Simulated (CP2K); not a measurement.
# C7H14 (trans-1,2-dimethylcyclopentane), step by step

We compute a geometry optimisation (singlet C7H14, MNDOD), then energy and gradient (doublet [C7H14]+, MNDOD), then a structure relaxation (doublet [C7H14]+, MNDOD) of C7H14. 

Program for the calculation: CP2K 2026.2.

1 further run of the same task is left out (set aside as unsound or not needed).

**Measured values to compare with.**

From CRC Handbook of Chemistry and Physics, for the gas at 298.15 K: heat of formation -32.6 kcal/mol.

How close the calculation comes is told below.

## Step 1: Starting point

C7H14 has 21 atoms, charge 0, and is taken as a singlet. As SMILES, `CC1CCC[C@H]1C`. Geometry: relaxed at GFN2-xTB. This is one conformer, not always the lowest. The run starts from this shape.

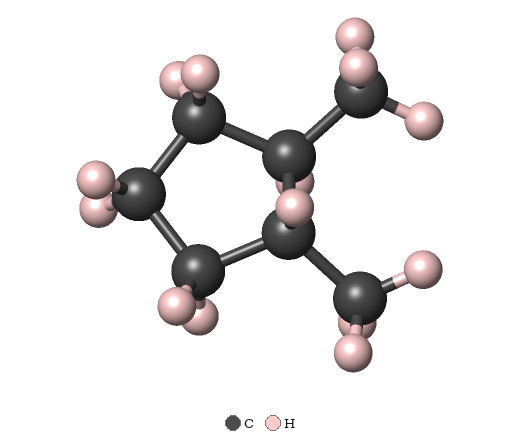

The structure, seen from a chosen angle (carbon dark grey, hydrogen pink).

## Step 2: A geometry optimisation at MNDOD (run 1)

Contents of run.inp:

```
&GLOBAL
  PROJECT run
  RUN_TYPE GEO_OPT
  PRINT_LEVEL LOW
&END GLOBAL
&FORCE_EVAL
  METHOD QUICKSTEP
  &DFT
    &QS
      METHOD MNDOD
      EPS_DEFAULT 1.0E-10
      &SE
        &COULOMB
          CUTOFF [angstrom] 50
          RC_RANGE [angstrom] 0
        &END COULOMB
        &EXCHANGE
          CUTOFF [angstrom] 50
          RC_RANGE [angstrom] 0
        &END EXCHANGE
      &END SE
    &END QS
    &POISSON
      PERIODIC NONE
      POISSON_SOLVER ANALYTIC
    &END POISSON
    &SCF
      SCF_GUESS ATOMIC
      EPS_SCF 1.0E-07
      MAX_SCF 80
      ADDED_MOS 4
      &DIAGONALIZATION
        ALGORITHM STANDARD
      &END DIAGONALIZATION
      &MIXING
        METHOD DIRECT_P_MIXING
        ALPHA 0.4
      &END MIXING
    &END SCF
    &PRINT
      &MOMENTS
        PERIODIC F
        REFERENCE COM
        MAX_MOMENT 1
      &END MOMENTS
      &MULLIKEN OFF
      &END MULLIKEN
      &HIRSHFELD OFF
      &END HIRSHFELD
    &END PRINT
  &END DFT
  &SUBSYS
    &CELL
      ABC 20.3 20.7 21.1
      PERIODIC NONE
    &END CELL
    &COORD
      UNIT bohr
      C      2.3118342    -3.1381170    -1.1881653
      C      0.0747198    -1.4031216    -0.6860273
      C     -0.7015797     0.1310147    -3.0150580
      C     -2.1388676     2.4371042    -1.9890123
      C     -1.5726679     2.5303055     0.8600522
      C      0.5852482     0.6487241     1.2979017
      C      0.6821344    -0.3260344     4.0013250
      H      1.8704131    -4.4538010    -2.7052941
      H      2.7839634    -4.2262591     0.4898548
      H      3.9628880    -2.0426806    -1.7400976
      H     -1.5339663    -2.5413415    -0.0527423
      H     -1.8420483    -0.9766672    -4.3232965
      H      0.9958290     0.7389963    -4.0170097
      H     -1.5146344     4.1601754    -2.9282818
      H     -4.1633312     2.2520811    -2.3193176
      H     -1.0765581     4.4260787     1.4911262
      H     -3.2253657     1.9229475     1.9337567
      H      2.3872343     1.5611028     0.8452934
      H     -1.0572640    -1.3177627     4.4719613
      H      0.9136826     1.2369580     5.3170090
      H      2.2583739    -1.6197032     4.2559845
    &END COORD
    &TOPOLOGY
      &CENTER_COORDINATES
      &END CENTER_COORDINATES
    &END TOPOLOGY
  &END SUBSYS
&END FORCE_EVAL
&MOTION
  &GEO_OPT
    OPTIMIZER LBFGS
    MAX_ITER 100
    MAX_FORCE 4.5E-04
    RMS_FORCE 3.0E-04
  &END GEO_OPT
  &PRINT
    &TRAJECTORY
      &EACH
        GEO_OPT 1
      &END EACH
    &END TRAJECTORY
    &FORCES ON
      &EACH
        GEO_OPT 1
      &END EACH
    &END FORCES
    &RESTART OFF
    &END RESTART
    &RESTART_HISTORY OFF
    &END RESTART_HISTORY
  &END PRINT
&END MOTION
```

On the command line:

```sh
$ OMP_NUM_THREADS=1 cp2k.psmp run.inp > run.out
```

The log of the run:

```text
CP2K| version string:                                       CP2K version 2026.2
[...]
 GLOBAL| Method name                                                        CP2K
[...]
 GLOBAL| Run type                                                        GEO_OPT
[...]
                             - Atoms:                                         21
[...]
                             - Spherical basis functions:                     42
[...]
 Number of electrons:                                                         42
[...]
     1 P_Mix/Diag. 0.40E+00    0.0     0.82859081       -26.1450716522 -2.61E+01
[...]
  *** SCF run converged in    15 steps ***
[...]
 ENERGY| Total FORCE_EVAL ( QS ) energy [hartree]            -40.234529785785014
[...]
 OPT| Step number                                                              1
[...]
 OPT| Total energy [hartree]                                      -40.2390554155
[...]
 OPT| Step number                                                             42
[...]
 OPT| Total energy [hartree]                                      -40.2476345643
[...]
 OPT| Step number                                                             43
[...]
 OPT| Total energy [hartree]                                      -40.2476375747
[...]
 ***                    GEOMETRY OPTIMIZATION COMPLETED                      ***
[...]
     8 DIIS/Diag.  0.41E-07    0.0     0.00000009       -40.2476375747 -4.12E-13
  *** SCF run converged in     8 steps ***
  Core-core repulsion energy [eV]:                           4342.58439900217581
  Core Hamiltonian energy [eV]:                             -1623.26650429573715
  Two-electron integral energy [eV]:                        -7629.02362014224491
  Electronic energy [eV]:                                   -5437.77831436686029
  Total energy [eV]:                                        -1095.19391536468356
  Atomic reference energy [eV]:                              1093.69653362538224
  Heat of formation [kcal/mol]:                               -34.53044595761081
[...]
 SE_DIPOLE| Moment [Debye]          0.00920597      -0.01047257       0.00854632
 SE_DIPOLE| Derivative [a.u.]       0.00000000       0.00000000       0.00000000
 ENERGY| Total FORCE_EVAL ( QS ) energy [hartree]            -40.247637574698658
[...]
```

It took 2.4 s on 1 thread of Intel Xeon Platinum 8488C (Sapphire Rapids), shared host; peak memory 0.19 GiB.

Step by step:

```
step  energy from the first frame kept (eV)  largest force (eV/Å)
   1                                 0.0000                0.9944
   3                                -0.0876                0.2985
   5                                -0.1464                0.6835
   7                                -0.1688                0.1659
   9                                -0.1757                0.1346
  11                                -0.1811                0.0598
  13                                -0.1829                0.0814
  15                                -0.1867                0.2065
  17                                -0.1940                0.1309
  19                                -0.2045                0.4294
  21                                -0.2149                0.1087
  23                                -0.2225                0.1941
  25                                -0.2270                0.0731
  27                                -0.2289                0.0599
  29                                -0.2299                0.0326
  31                                -0.2306                0.0329
  33                                -0.2313                0.1008
  35                                -0.2321                0.0395
  37                                -0.2328                0.0444
  39                                -0.2330                0.0218
  41                                -0.2332                0.0767
  43                                -0.2335                0.0190
  44                                -0.2335                0.0190
```

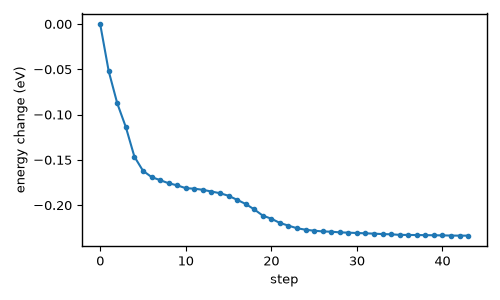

Energy along the run.

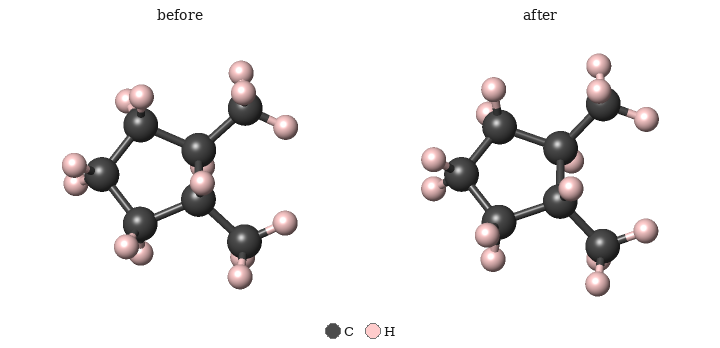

Before and after, at one scale.

After the run. Some bond lengths: C1–C2 1.536 Å, C2–C3 1.553 Å, C3–C4 1.540 Å, C4–C5 1.540 Å, C2–C6 1.565 Å, C5–C6 1.553 Å, C6–C7 1.536 Å, C1–H8 1.109 Å, C1–H9 1.109 Å, C1–H10 1.109 Å, C2–H11 1.119 Å, C3–H12 1.111 Å, C3–H13 1.111 Å, C4–H14 1.111 Å, C4–H15 1.111 Å, C5–H16 1.111 Å. Some angles: C1–C2–C3 114.2°, C1–C2–C6 114.6°, C3–C2–C6 106.2°, C2–C3–C4 108.0°, C3–C4–C5 107.7°, C4–C5–C6 108.0°, C2–C6–C5 106.2°, C2–C6–C7 114.6°, C5–C6–C7 114.2°, C1–C2–H11 106.2°.

## Step 3: The doublet cation: energy and gradient at MNDOD (run 2)

Contents of mol.inp:

```
&global
   project_name mol
   run_type ENERGY_FORCE
   print_level MEDIUM
&end global
&force_eval
   method QUICKSTEP
   &dft
      charge 1
      multiplicity 2
      uks T
      # Quickstep
      &qs
         method MNDOD
         eps_default 1.0E-10
         &se
            &coulomb
               cutoff [angstrom] 50
               rc_range [angstrom] 0
            &end coulomb
            &exchange
               cutoff [angstrom] 50
               rc_range [angstrom] 0
            &end exchange
         &end se
      &end qs
      # no periodic images
      &poisson
         periodic NONE
         poisson_solver ANALYTIC
      &end poisson
      # self-consistent field
      &scf
         scf_guess ATOMIC
         eps_scf 1.0E-07
         max_scf 80
         added_mos 4
         &diagonalization
            algorithm STANDARD
         &end diagonalization
         &mixing
            method DIRECT_P_MIXING
            alpha 0.4
         &end mixing
      &end scf
      &print
         &moments
            periodic F
            reference COM
            max_moment 1
         &end moments
         &mo ON
            energies T
            occupation_numbers T
            ndigits 6
            &each
               qs_scf 0
            &end each
            add_last NUMERIC
         &end mo
         &hirshfeld OFF
         &end hirshfeld
      &end print
   &end dft
   &subsys
      # box in angstrom
      &cell
         abc 20.5 20.7 21.3
         periodic NONE
      &end cell
      &coord
         UNIT bohr
         C     21.9114198    16.6472021    18.0659159
         C     19.4967202    18.1096385    18.7427572
         C     18.2605879    19.5026974    16.4744094
         C     17.1646866    22.0146593    17.4526431
         C     17.9774541    22.3134779    20.2307918
         C     19.8417029    20.1378268    20.8668850
         C     19.5925822    19.1106038    23.5705275
         H     21.5784273    15.3707167    16.4363219
         H     22.5338086    15.4483996    19.6691652
         H     23.5056948    17.9103102    17.5645111
         H     18.1009779    16.6678531    19.4090199
         H     16.7551641    18.3130316    15.6217045
         H     19.6441963    19.8722976    14.9395587
         H     17.8504758    23.6252748    16.2937402
         H     15.0722609    22.0358809    17.2834710
         H     18.8957948    24.1754288    20.5448946
         H     16.2907355    22.2837676    21.4800898
         H     21.7918587    20.9415859    20.7193560
         H     17.7911724    18.0878821    23.8824892
         H     19.6876430    20.6675094    24.9717216
         H     21.1564534    17.7870150    24.0148323
      &end coord
      &topology
         &center_coordinates
         &end center_coordinates
      &end topology
   &end subsys
   &print
      &forces ON
      &end forces
   &end print
&end force_eval
```

On the command line:

```sh
$ OMP_NUM_THREADS=1 cp2k.psmp -i mol.inp -o mol.out
```

The log of the run:

```text
CP2K| version string:                                       CP2K version 2026.2
 CP2K| Input file name                                                   mol.inp

[... 144 lines left out ...]
  Step     Update method      Time    Convergence         Total energy    Change
[... 89 lines left out ...]
  Total energy [eV]:                                        -1083.48420716521582
[... 1 line left out ...]
  Atomic reference energy [eV]:                              1093.69653362538224
  Heat of formation [kcal/mol]:                               235.50186146840772

 *******************************************************************************
 *   ___                                                                       *
 *  /   \                                                                      *
 * [ABORT]                                                                     *
 *  \___/     SCF run NOT converged. To continue the calculation regardless,   *
 *    |             please set the keyword IGNORE_CONVERGENCE_FAILURE.         *
 *  O/|                                                                        *
 * /| |                                                                        *
 * / \                                                            qs_scf.F:702 *
 *******************************************************************************

 ===== Routine Calling Stack =====

            4 scf_env_do_scf
            3 qs_energies
            2 qs_forces
            1 CP2K
```

Run time: 1.4 s. Hardware: 1 thread of Intel Xeon Platinum 8488C (Sapphire Rapids), shared host; peak memory 0.18 GiB.

The run stopped without converging.

## Step 4: The doublet cation: a structure relaxation at MNDOD (run 3)

Contents of qs.inp:

```
&GLOBAL
   PROJECT_NAME qs
   RUN_TYPE GEO_OPT
   PRINT_LEVEL LOW
&END GLOBAL
&FORCE_EVAL
   METHOD QUICKSTEP
   &DFT
      CHARGE 1
      MULTIPLICITY 2
      UNRESTRICTED_KOHN_SHAM T
      &QS
         METHOD MNDOD
         EPS_DEFAULT 1.0E-10
         &SE
            &COULOMB
               CUTOFF [angstrom] 50
               RC_RANGE [angstrom] 0
            &END COULOMB
            &EXCHANGE
               CUTOFF [angstrom] 50
               RC_RANGE [angstrom] 0
            &END EXCHANGE
         &END SE
      &END QS
      &POISSON
         PERIODIC NONE
         POISSON_SOLVER ANALYTIC
      &END POISSON
      &SCF
         SCF_GUESS ATOMIC
         EPS_SCF 1.0E-07
         MAX_SCF 80
         ADDED_MOS 4
         &DIAGONALIZATION
            ALGORITHM STANDARD
         &END DIAGONALIZATION
         &MIXING
            METHOD DIRECT_P_MIXING
            ALPHA 0.4
         &END MIXING
      &END SCF
      # extra output
      &PRINT
         &MOMENTS
            PERIODIC F
            REFERENCE COM
            MAX_MOMENT 1
         &END MOMENTS
         &MULLIKEN OFF
         &END MULLIKEN
         &HIRSHFELD OFF
         &END HIRSHFELD
      &END PRINT
   &END DFT
   &SUBSYS
      &CELL
         ABC [angstrom] 20.5 20.7 21.3
         PERIODIC NONE
      &END CELL
      &COORD
         UNIT bohr
         C     21.9114198    16.6472021    18.0659159
         C     19.4967202    18.1096385    18.7427572
         C     18.2605879    19.5026974    16.4744094
         C     17.1646866    22.0146593    17.4526431
         C     17.9774541    22.3134779    20.2307918
         C     19.8417029    20.1378268    20.8668850
         C     19.5925822    19.1106038    23.5705275
         H     21.5784273    15.3707167    16.4363219
         H     22.5338086    15.4483996    19.6691652
         H     23.5056948    17.9103102    17.5645111
         H     18.1009779    16.6678531    19.4090199
         H     16.7551641    18.3130316    15.6217045
         H     19.6441963    19.8722976    14.9395587
         H     17.8504758    23.6252748    16.2937402
         H     15.0722609    22.0358809    17.2834710
         H     18.8957948    24.1754288    20.5448946
         H     16.2907355    22.2837676    21.4800898
         H     21.7918587    20.9415859    20.7193560
         H     17.7911724    18.0878821    23.8824892
         H     19.6876430    20.6675094    24.9717216
         H     21.1564534    17.7870150    24.0148323
      &END COORD
      &TOPOLOGY
         &CENTER_COORDINATES
         &END CENTER_COORDINATES
      &END TOPOLOGY
   &END SUBSYS
&END FORCE_EVAL
# ionic moves
&MOTION
   &GEO_OPT
      OPTIMIZER LBFGS
      MAX_ITER 100
      MAX_FORCE 4.5E-04
      RMS_FORCE 3.0E-04
   &END GEO_OPT
   &PRINT
      &TRAJECTORY
         &EACH
            GEO_OPT 1
         &END EACH
      &END TRAJECTORY
      &FORCES ON
         &EACH
            GEO_OPT 1
         &END EACH
      &END FORCES
      &RESTART OFF
      &END RESTART
      &RESTART_HISTORY OFF
      &END RESTART_HISTORY
   &END PRINT
&END MOTION
```

On the command line:

```sh
$ OMP_NUM_THREADS=1 cp2k.psmp qs.inp > qs.out
```

The log of the run:

```text
CP2K| version string:                                       CP2K version 2026.2
 CP2K| Input file name                                                    qs.inp

[... 94 lines left out ...]
  Step     Update method      Time    Convergence         Total energy    Change
[... 89 lines left out ...]
  Total energy [eV]:                                        -1083.48420716521582
[... 2 lines left out ...]
  Heat of formation [kcal/mol]:                               235.50186146840772
[... 1 line left out ...]
 *******************************************************************************
 *   ___                                                                       *
 *  /   \                                                                      *
 * [ABORT]                                                                     *
 *  \___/     SCF run NOT converged. To continue the calculation regardless,   *
 *    |             please set the keyword IGNORE_CONVERGENCE_FAILURE.         *
 *  O/|                                                                        *
 * /| |                                                                        *
 * / \                                                            qs_scf.F:702 *
 *******************************************************************************

 ===== Routine Calling Stack =====

            8 scf_env_do_scf
            7 qs_energies
            6 qs_forces
            5 cp_eval_at
            4 cp_opt_gopt_step
            3 geoopt_lbfgs
            2 cp_geo_opt
            1 CP2K
```

Run time: 1.2 s. Hardware: 1 thread of Intel Xeon Platinum 8488C (Sapphire Rapids), shared host; peak memory 0.18 GiB.

The iterations ended before the threshold was met.

## Step 5: Summary of results

```
                             quantity                      value
run 1, MNDOD: total energy at the end               -40.24764 Eh
          run 1, MNDOD: dipole moment                     0.02 D
      run 1, MNDOD: heat of formation             -34.5 kcal/mol
                doublet cation, run 2  no result (not converged)
                doublet cation, run 3  no result (not converged)
```

In words: The optimisation (run 1, MNDOD) took 43 steps. The measured heat of formation at 298 K is -32.6 kcal/mol (CRC Handbook of Chemistry and Physics); the method is off by -1.9 kcal/mol. 2 of the 3 runs did not end normally.
